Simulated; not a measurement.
**Geometry relaxation, with input and output: MoS₂ (part 1 of 2)**

MoS₂ (slab, 6 atoms in the cell), computed with DFT PBE+D3(BJ), scalar-relativistic, plane waves, PAW, PAW set soft_1, no spin polarisation.

The structure derives from an entry of the Crystallography Open Database. The input holds or restrains some coordinates. Forces given for the steps count only the free coordinates.

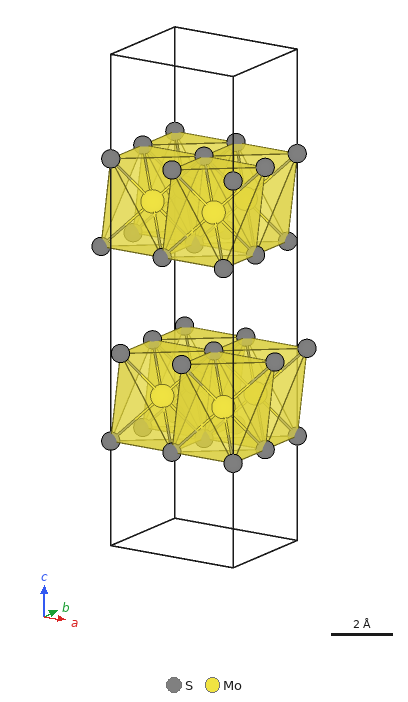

Figure 1. The starting structure (polyhedral view of the 2 × 2 repeat of the cell, with the vacuum cut short, seen slightly off an axis; polyhedra are completed across the faces of the cell). An atom can appear more than once, as a periodic image.

## The input
```yaml
crystal:
  lattice:
    - [3.1346592678, 0.0, 0.0]
    - [-1.5673296339, 2.7146945582, 0.0]
    - [0.0, 0.0, 23.9375766341]
  atoms:
    - { symbol: S, position: [0.0, 0.0, 0.1879889543] }
    - { symbol: Mo, position: [0.6666666667, 0.3333333333, 0.255149763] }
    - { symbol: S, position: [0.3333333333, 0.6666666667, 0.3220977068] }
    - { symbol: S, position: [0.6666666667, 1.3333333333, 0.448806606] }
    - { symbol: Mo, position: [1.3333333333, 1.6666666667, 0.5157562909] }
    - { symbol: S, position: [1.0, 2.0, 0.5829160345] }
basis:
  ecutwfc: 420
kpoints:
  mp_grid: { grid: [12, 12, 1] }
hamiltonian:
  xc: pbe
  pseudopotentials: { kind: paw, paw: { folder: soft_1 } }
  dispersion: d3bj
scf:
  occupations: { method: gaussian, width: 0.1 }
output:
  forces: true
  eigenvalues: true
relax:
  adjacent_minimum: "off"
  f_tol: 0.003
  max_steps: 20
  constraints: [{ site: 0 }, { sites: [1, 2, 3, 4, 5], fix: xy }]
efield:
  axis: 3
  dipole_correction: true
  ramp_width: 0.04
```

Hardware: 1 thread of AMD EPYC (Zen 5), 32 GiB of memory available, shared host.

Run as:
```bash
dft run input.yaml --threads 1 --pin off --max-ram 3072MiB --backend cpu --events-out ev --progress --plain --runs-dir out
```

## The program's output
```
Engine: dft, x86_64-unknown-linux-gnu
Pseudopotentials: kind: paw
Pseudopotential: S, paw, valence charge 6, recommended cutoff 420 eV (normal), [file]
Pseudopotential: Mo, paw, valence charge 14, recommended cutoff 420 eV (normal), [file]
Functional definition: PBE
  parameter kappa = 0.804
  parameter beta = 0.06672455060314922
  exchange = pbe_x(kappa = kappa, mu = beta*pi^2/3)
  correlation = pbe_c(beta = beta)
Crystal: 6 atoms, lattice volume = 203.700 Å³
Basis set: ecut = 420 eV, 3957 PW (Γ), exchange–correlation on 48×48×324 points (8 copies of the dense FFT grid, shifted against one another)
Bands: 32, of which v1, the nominal top of the filled ones, is band 26 counted from 1 (25 counted from 0)
Symmetry: 6 space group operations
k-points: 19 of 144 (time reversal used)
Non-local potential: S, projectors of the file, l = 0: 2, l = 1: 2, l = 2: 1
Non-local potential: Mo, projectors of the file, l = 0: 3, l = 1: 2, l = 2: 2, l = 3: 1
PAW form: soft (Blöchl's): semilocal exchange-correlation on the pseudo side does not see the compensation charge
PAW one-centre angular grid: S, 110 points (default); XC on 64 Gauss nodes
PAW one-centre angular grid: Mo, 590 points (default); XC on 64 Gauss nodes
Initial density: superposition of atomic densities (neutral atoms: chi_scale 0, normalization atom)
Initial wavefunctions: pseudopotential atomic-orbital guess
Functional: x = pbe(κ = 0.804, μ = 0.2195149727645171), c = pbe(β = 0.06672455060314922)
SCF iter   1: F=—  HF=-13529.268639 eV  |F-HF|=—  |Δ(HF+E_count)|=         —  Δρ=6.57e-2  dr2=1.49e1  ethr=3.10e-3  p=0.000 e·Å  D=5.21e-7 V/Å  ΔV_dip=-0.00 eV  dr2_dipole=3.85e-7  V_vac-E_F(+/−)=5.44/5.44 eV  ⟨swp⟩=9.6  Hψ=3589  notcnv=0
efield: sawtooth ramp at fractional position 0.8655 (placed from the atoms, in the widest stretch of the axis that holds none; the zero of the levels goes with the place), width 0.0400; the density the first Hamiltonian is built on has a dipole p = 0.000 e·Å; the dipole correction subtracts the counter field D = 5.21e-7 V/Å, which shifts the + side's vacuum level by -0.00 eV against the − side's; the planar-averaged density in the ramp window peaks in size at 1.0e-6 e/Å³
preconditioner: auto → LDOS  [insulator: Δε(μ)=0.099 eV  Ē_g=8.314 eV  σ=0.100 eV  W_gap=0.51  n_scr=16 (ndim 8)  ℏωp=15.6 eV  f_vac=0.462  D(μ)=2.76/eV (n_scr^D=10)  ε∞_Penn≈4.5  β→1.0]
SCF iter   2: F=—  HF=-13527.152397 eV  |F-HF|=—  |Δ(HF+E_count)|=    2.12e0  Δρ=4.25e-2  dr2=4.41e0  ethr=3.10e-3  p=0.001 e·Å  D=6.27e-4 V/Å  ΔV_dip=-0.02 eV  dr2_dipole=1.64e-4  V_vac-E_F(+/−)=4.79/4.81 eV  ⟨swp⟩=3.6  Hψ=1735  notcnv=0  defer=21
SCF iter   3: F=—  HF=-13526.277827 eV  |F-HF|=—  |Δ(HF+E_count)|=   8.75e-1  Δρ=9.04e-3  dr2=2.41e-1  ethr=3.10e-3  p=0.000 e·Å  D=3.60e-4 V/Å  ΔV_dip=-0.01 eV  dr2_dipole=2.63e-6  V_vac-E_F(+/−)=5.17/5.18 eV  ⟨swp⟩=2.9  Hψ=1396  notcnv=0  defer=20
SCF iter   4: F=—  HF=-13526.226602 eV  |F-HF|=—  |Δ(HF+E_count)|=   5.12e-2  Δρ=9.39e-4  dr2=8.10e-4  ethr=4.63e-4  p=-0.000 e·Å  D=-1.81e-4 V/Å  ΔV_dip=0.00 eV  dr2_dipole=9.99e-7  V_vac-E_F(+/−)=5.14/5.14 eV  ⟨swp⟩=2.7  Hψ=1305  notcnv=0  defer=20
SCF iter   5: F=—  HF=-13526.227711 eV  |F-HF|=—  |Δ(HF+E_count)|=   1.11e-3  Δρ=2.53e-4  dr2=1.48e-4  ethr=1.56e-6  p=0.000 e·Å  D=1.97e-4 V/Å  ΔV_dip=-0.00 eV  dr2_dipole=1.00e-6  V_vac-E_F(+/−)=5.11/5.11 eV  ⟨swp⟩=2.7  Hψ=1202  notcnv=0  defer=20
SCF iter   6: F=—  HF=-13526.227678 eV  |F-HF|=—  |Δ(HF+E_count)|=   3.29e-5  Δρ=7.45e-5  dr2=1.54e-5  ethr=2.84e-7  p=-0.000 e·Å  D=-7.40e-5 V/Å  ΔV_dip=0.00 eV  dr2_dipole=1.30e-7  V_vac-E_F(+/−)=5.12/5.11 eV  ⟨swp⟩=2.9  Hψ=1221  notcnv=0  defer=20
SCF iter   7: F=—  HF=-13526.227680 eV  |F-HF|=—  |Δ(HF+E_count)|=   2.33e-6  Δρ=1.91e-5  dr2=9.31e-7  ethr=2.95e-8  p=0.000 e·Å  D=4.87e-6 V/Å  ΔV_dip=-0.00 eV  dr2_dipole=1.34e-8  V_vac-E_F(+/−)=5.11/5.11 eV  ⟨swp⟩=2.4  Hψ=1033  notcnv=0  defer=20
SCF iter   8: F=-13526.227680 eV  HF=-13526.227680 eV  |F-HF|=3.78e-8  |Δ(HF+E_count)|=   2.91e-7  Δρ=7.15e-6  dr2=1.26e-7  ethr=4.33e-10  p=-0.000 e·Å  D=-1.76e-6 V/Å  ΔV_dip=0.00 eV  dr2_dipole=4.32e-10  V_vac-E_F(+/−)=5.11/5.11 eV  ⟨swp⟩=12.9  Hψ=3515  notcnv=0
SCF 1 converged in 8 iterations: F = -13526.227680 eV  dr2 = 1.26e-7
  greatest PAW one-centre occupation: 0.999 electrons in one spin orbital (limit 2), on the Mo atom at site 1 (counted from 0), in its partial waves of l = 0
relax step   1: F+E_penalty+E_count = -13526.22768024 eV  Δ(F+E_penalty+E_count) = +0.000e0 eV  max|allowed force component| = 1.675e-1 eV/Å  Δτ_max = 0.0000 Å  (8 SCF iters, dr2 threshold 2.25e-7 eV, accepted)
Initial density: handed on by an earlier stage of this run
Initial wavefunctions: those handed on with the density
iter 1 solved again at ethr=5.32e-4 eV; its pass at ethr=3.10e-3 eV (dr2=2.77e-1 eV) is discarded
SCF iter   1: F=—  HF=-13526.304730 eV  |F-HF|=—  |Δ(HF+E_count)|=         —  Δρ=1.19e-2  dr2=2.77e-1  ethr=5.32e-4  p=-0.000 e·Å  D=-3.56e-6 V/Å  ΔV_dip=0.00 eV  dr2_dipole=2.19e-2  V_vac-E_F(+/−)=5.11/5.11 eV  ⟨swp⟩=1.2  Hψ=2979  notcnv=0  defer=16
efield: sawtooth ramp at fractional position 0.8655 (handed on by an earlier solve), width 0.0400; the density the first Hamiltonian is built on has a dipole p = -0.000 e·Å; the dipole correction subtracts the counter field D = -3.56e-6 V/Å, which shifts the + side's vacuum level by +0.00 eV against the − side's; the planar-averaged density in the ramp window peaks in size at 1.5e-6 e/Å³
preconditioner: auto → LDOS  [metal: Δε(μ)=0.030 eV  Ē_g=7.408 eV  σ=0.100 eV  W_gap=0.16  n_scr=16 (ndim 8)  ℏωp=15.6 eV  f_vac=0.478  D(μ)=2.79/eV (n_scr^D=12)  β→1.0]
SCF iter   2: F=—  HF=-13526.279159 eV  |F-HF|=—  |Δ(HF+E_count)|=   2.56e-2  Δρ=5.19e-3  dr2=9.91e-2  ethr=5.32e-4  p=0.001 e·Å  D=1.03e-3 V/Å  ΔV_dip=-0.02 eV  dr2_dipole=2.64e-3  V_vac-E_F(+/−)=5.11/5.13 eV  ⟨swp⟩=3.0  Hψ=1208  notcnv=0  defer=16
SCF iter   3: F=—  HF=-13526.251019 eV  |F-HF|=—  |Δ(HF+E_count)|=   2.81e-2  Δρ=1.72e-3  dr2=9.42e-3  ethr=1.90e-4  p=-0.001 e·Å  D=-1.04e-3 V/Å  ΔV_dip=0.02 eV  dr2_dipole=1.21e-4  V_vac-E_F(+/−)=5.15/5.13 eV  ⟨swp⟩=2.3  Hψ=1144  notcnv=0  defer=16
SCF iter   4: F=—  HF=-13526.247754 eV  |F-HF|=—  |Δ(HF+E_count)|=   3.26e-3  Δρ=2.29e-4  dr2=9.71e-5  ethr=1.81e-5  p=0.000 e·Å  D=2.08e-4 V/Å  ΔV_dip=-0.00 eV  dr2_dipole=1.60e-7  V_vac-E_F(+/−)=5.12/5.13 eV  ⟨swp⟩=2.7  Hψ=1106  notcnv=0  defer=16
SCF iter   5: F=—  HF=-13526.247647 eV  |F-HF|=—  |Δ(HF+E_count)|=   1.07e-4  Δρ=5.16e-5  dr2=8.53e-6  ethr=1.87e-7  p=0.000 e·Å  D=7.81e-5 V/Å  ΔV_dip=-0.00 eV  dr2_dipole=4.27e-7  V_vac-E_F(+/−)=5.13/5.13 eV  ⟨swp⟩=3.2  Hψ=1347  notcnv=0  defer=19
iter 6 did not close the SCF: its close was put off until two iterations running show no level that it waits for move by more than its bar (scf_convergence_deferred on its scf_iter line)
SCF iter   6: F=-13526.247648 eV  HF=-13526.247648 eV  |F-HF|=4.60e-7  |Δ(HF+E_count)|=   9.77e-7  Δρ=1.09e-5  dr2=1.85e-7  ethr=3.37e-9  p=0.000 e·Å  D=1.59e-4 V/Å  ΔV_dip=-0.00 eV  dr2_dipole=3.21e-9  V_vac-E_F(+/−)=5.13/5.13 eV  ⟨swp⟩=12.4  Hψ=3511  notcnv=0
iter 7 did not close the SCF: its close was put off until two iterations running show no level that it waits for move by more than its bar (scf_convergence_deferred on its scf_iter line)
SCF iter   7: F=-13526.247648 eV  HF=-13526.247648 eV  |F-HF|=1.14e-8  |Δ(HF+E_count)|=   4.92e-7  Δρ=3.07e-6  dr2=2.75e-8  ethr=3.57e-10  p=0.000 e·Å  D=1.75e-4 V/Å  ΔV_dip=-0.00 eV  dr2_dipole=3.50e-10  V_vac-E_F(+/−)=5.13/5.13 eV  ⟨swp⟩=3.1  Hψ=2315  notcnv=0
SCF iter   8: F=-13526.247648 eV  HF=-13526.247648 eV  |F-HF|=2.46e-9  |Δ(HF+E_count)|=   2.22e-8  Δρ=7.17e-7  dr2=1.49e-9  ethr=5.29e-11  p=0.000 e·Å  D=1.75e-4 V/Å  ΔV_dip=-0.00 eV  dr2_dipole=3.94e-11  V_vac-E_F(+/−)=5.13/5.13 eV  ⟨swp⟩=2.1  Hψ=1950  notcnv=0
SCF 2 converged in 8 iterations: F = -13526.247648 eV  dr2 = 1.49e-9
  greatest PAW one-centre occupation: 0.999 electrons in one spin orbital (limit 2), on the Mo atom at site 4 (counted from 0), in its partial waves of l = 0
relax step   2: F+E_penalty+E_count = -13526.24764827 eV  Δ(F+E_penalty+E_count) = -1.997e-2 eV  max|allowed force component| = 8.723e-2 eV/Å  Δτ_max = 0.1949 Å  (8 SCF iters, dr2 threshold 1.75e-6 eV, accepted)
iter 1 solved again at ethr=3.37e-4 eV; its pass at ethr=3.10e-3 eV (dr2=1.75e-1 eV) is discarded
SCF iter   1: F=—  HF=-13526.288760 eV  |F-HF|=—  |Δ(HF+E_count)|=         —  Δρ=9.61e-3  dr2=1.69e-1  ethr=3.37e-4  p=0.000 e·Å  D=1.78e-4 V/Å  ΔV_dip=-0.00 eV  dr2_dipole=1.24e-2  V_vac-E_F(+/−)=5.12/5.13 eV  ⟨swp⟩=1.6  Hψ=2853  notcnv=0  defer=19
efield: sawtooth ramp at fractional position 0.8655 (handed on by an earlier solve), width 0.0400; the density the first Hamiltonian is built on has a dipole p = 0.000 e·Å; the dipole correction subtracts the counter field D = 1.78e-4 V/Å, which shifts the + side's vacuum level by -0.00 eV against the − side's; the planar-averaged density in the ramp window peaks in size at 1.8e-6 e/Å³
preconditioner: auto → LDOS  [metal: Δε(μ)=0.056 eV  Ē_g=7.432 eV  σ=0.100 eV  W_gap=0.30  n_scr=16 (ndim 8)  ℏωp=15.6 eV  f_vac=0.484  D(μ)=2.66/eV (n_scr^D=10)  β→1.0]
SCF iter   2: F=—  HF=-13526.273298 eV  |F-HF|=—  |Δ(HF+E_count)|=   1.55e-2  Δρ=4.21e-3  dr2=6.32e-2  ethr=3.25e-4  p=0.001 e·Å  D=1.18e-3 V/Å  ΔV_dip=-0.03 eV  dr2_dipole=1.38e-3  V_vac-E_F(+/−)=5.10/5.13 eV  ⟨swp⟩=2.6  Hψ=1175  notcnv=0  defer=19
SCF iter   3: F=—  HF=-13526.254176 eV  |F-HF|=—  |Δ(HF+E_count)|=   1.91e-2  Δρ=1.38e-3  dr2=6.50e-3  ethr=1.22e-4  p=-0.001 e·Å  D=-9.25e-4 V/Å  ΔV_dip=0.02 eV  dr2_dipole=8.75e-6  V_vac-E_F(+/−)=5.15/5.13 eV  ⟨swp⟩=2.4  Hψ=1150  notcnv=0  defer=19
SCF iter   4: F=—  HF=-13526.251994 eV  |F-HF|=—  |Δ(HF+E_count)|=   2.18e-3  Δρ=1.90e-4  dr2=7.29e-5  ethr=1.25e-5  p=0.000 e·Å  D=1.73e-4 V/Å  ΔV_dip=-0.00 eV  dr2_dipole=7.95e-7  V_vac-E_F(+/−)=5.13/5.13 eV  ⟨swp⟩=2.5  Hψ=1131  notcnv=0  defer=19
SCF iter   5: F=—  HF=-13526.251935 eV  |F-HF|=—  |Δ(HF+E_count)|=   5.92e-5  Δρ=4.18e-5  dr2=5.03e-6  ethr=1.40e-7  p=-0.000 e·Å  D=-4.04e-6 V/Å  ΔV_dip=0.00 eV  dr2_dipole=1.62e-8  V_vac-E_F(+/−)=5.13/5.13 eV  ⟨swp⟩=2.9  Hψ=1292  notcnv=0  defer=20
iter 6 did not close the SCF: its close was put off until two iterations running show no level that it waits for move by more than its bar (scf_convergence_deferred on its scf_iter line)
SCF iter   6: F=-13526.251935 eV  HF=-13526.251935 eV  |F-HF|=2.29e-7  |Δ(HF+E_count)|=   5.60e-7  Δρ=8.73e-6  dr2=1.45e-7  ethr=9.15e-10  p=0.000 e·Å  D=6.44e-5 V/Å  ΔV_dip=-0.00 eV  dr2_dipole=2.74e-9  V_vac-E_F(+/−)=5.13/5.13 eV  ⟨swp⟩=13.3  Hψ=3613  notcnv=0
SCF iter   7: F=-13526.251935 eV  HF=-13526.251935 eV  |F-HF|=1.22e-8  |Δ(HF+E_count)|=   2.63e-7  Δρ=2.24e-6  dr2=1.36e-8  ethr=2.79e-10  p=0.000 e·Å  D=6.53e-5 V/Å  ΔV_dip=-0.00 eV  dr2_dipole=3.01e-10  V_vac-E_F(+/−)=5.13/5.13 eV  ⟨swp⟩=3.0  Hψ=2483  notcnv=0
SCF 3 converged in 7 iterations: F = -13526.251935 eV  dr2 = 1.36e-8
relax step   3: F+E_penalty+E_count = -13526.25193543 eV  Δ(F+E_penalty+E_count) = -4.287e-3 eV  max|allowed force component| = 7.050e-2 eV/Å  Δτ_max = 0.1542 Å  (7 SCF iters, dr2 threshold 4.76e-7 eV, accepted)
```

Run time: the PBE+D3(BJ) relaxation behind this (6 atoms in its input) took 21 s (wall time) on one thread of AMD EPYC 9R45 (Zen 5). The machine was shared, so the time is rough. The program was a development build.
